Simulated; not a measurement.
# Formation energy of F_i in YF₃

An F interstitial, placed in a void with 4 neighbours (F_i) in YF₃ (Pnma), in a supercell of 64 atoms. The total energies were computed with PBEsol. Zero on the horizontal axis is the valence edge.

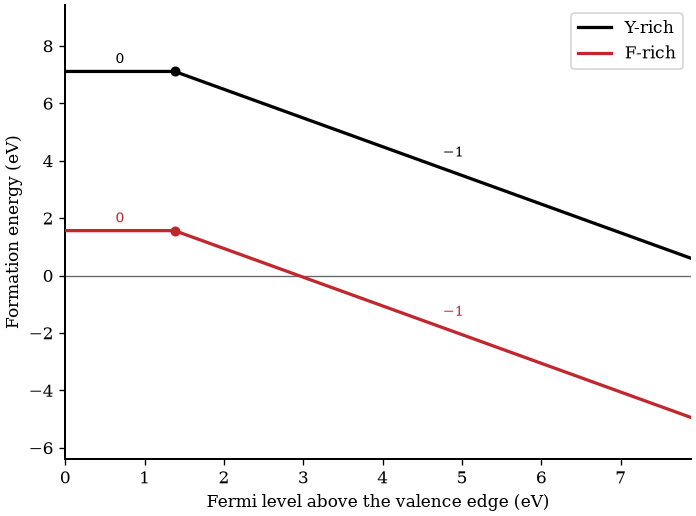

From the valence edge to the conduction edge the lowest charge state goes 0 → −1. The transition level is ε(0/−1) = 1.38 eV, counted from the valence edge. ε(+1/0) lies less than 0.2 eV outside the gap, too little to rule it out inside. Going from Y-rich to F-rich conditions lowers all formation energies by 5.55 eV and leaves the transition levels where they are. Under F-rich conditions the energy falls below zero for some positions of the Fermi level, where the crystal would take up the defect by itself. Each limit is set by that element alone; where another compound of these elements is stable, the true range is narrower. Charge states from +1 to −1 were run. Only this site was run; in some charge states another one may be lower. Charged states carry corrections for the periodic images and the potential's zero, of up to 0.28 eV. The gap of 7.89 eV is that of PBEsol, which is as a rule too small; with a hybrid functional levels can move by an eV or more too.

Wall times in the study that this comes from, which may hold more runs than are used here, all on 4 threads of AMD EPYC 7R13 (Zen 3), shared host:

| run | level | formula | atoms | charge | k-mesh | cutoff | runs | wall time |
| --- | --- | --- | --- | --- | --- | --- | --- | --- |
| relaxation of atoms | PBEsol | Y16F49 | 65 | -1 | 1×1×1 | 420 eV | 1 | 2.7 min |
| relaxation of atoms | PBEsol, spin-polarised | Y16F49 | 65 | 0 | 1×1×1 | 420 eV | 1 | 5.9 min |
| relaxation of atoms | PBEsol | Y16F49 | 65 | +1 | 1×1×1 | 420 eV | 1 | 85 s |
| relaxation of atoms | PBEsol, spin-polarised | Y16F49 | 65 | +1 | 1×1×1 | 420 eV | 1 | 2.1 min |
| relaxation of atoms | PBEsol | YF3 | 32 | 0 | 1×1×2 | 420 eV | 1 | 4.5 s |
| SCF and bands | PBEsol | YF3 | 16 | 0 | 5×4×6 | 420 eV | 2 | 32 to 33 s each |
| SCF, from a saved state | PBEsol | Y16F49 | 65 | -1 | 2×2×2 | 420 eV | 1 | 40 s |
| SCF, from a saved state | PBEsol, spin-polarised | Y16F49 | 65 | 0 | 2×2×2 | 420 eV | 3 | 2.4 to 3 min each |
| SCF and fields at the nuclei, from a saved state | PBEsol, spin-polarised | Y16F49 | 65 | 0 | 2×2×2 | 420 eV | 1 | 1.8 min |
| SCF, from a saved state | PBEsol | Y16F49 | 65 | +1 | 2×2×2 | 420 eV | 1 | 45 s |
| SCF and fields at the nuclei, from a saved state | PBEsol, spin-polarised | Y16F49 | 65 | +1 | 2×2×2 | 420 eV | 1 | 87 s |
| SCF | PBEsol | YF3 | 32 | 0 | 2×2×4 | 420 eV | 1 | 5.8 s |
| place-levels (post-processing) | PBEsol | Y16F49 | 65 | 0 | – | – | 1 | 0.5 s |

Each time is that of one step. Some steps read the files of earlier runs, which need not all be listed here.
